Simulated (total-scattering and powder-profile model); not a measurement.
# PbAu₂: G(r) from the crystal structure

PbAu₂ in the orthorhombic space group Pbcn, with a = 7.992 Å, b = 5.691 Å and c = 11.430 Å (computed by DFT). G(r) = 4πr(ρ(r) − ρ₀) was simulated for X-rays from the atoms' positions and thermal motion, cut at Q = 25 Å⁻¹ as a measurement would be.

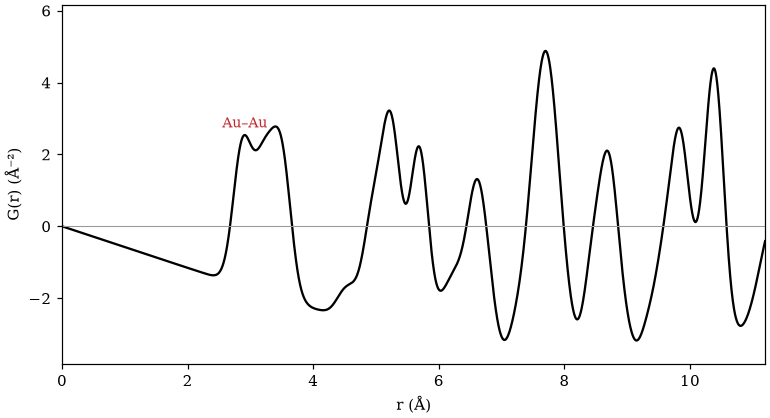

The first peak, at 2.91 Å, comes from Au–Au pairs: in the structure Au has on average six Au neighbours at 2.82 to 2.92 Å. Pb–Au pairs at 3.06 to 3.60 Å lie under the same peak or beside it. Next come Pb–Pb pairs at 3.46 to 3.50 Å. Below the first distance there are no pairs, so G(r) falls along −4πρ₀r, here with ρ₀ = 0.046 atoms/Å³.

| pair | distance (Å) | neighbours per first atom |
| --- | --- | --- |
| Au–Au | 2.82 to 2.92 | 6 |
| Pb–Au | 3.06 to 3.60 | 12 |
| Pb–Pb | 3.46 to 3.50 | 4 |
| Au–Au | 4.49 to 4.65 | 2.5 |
| Au–Au | 4.88 to 5.35 | 10 |
| Pb–Au | 5.01 to 5.45 | 16 |
| Au–Au | 5.59 to 5.83 | 11 |
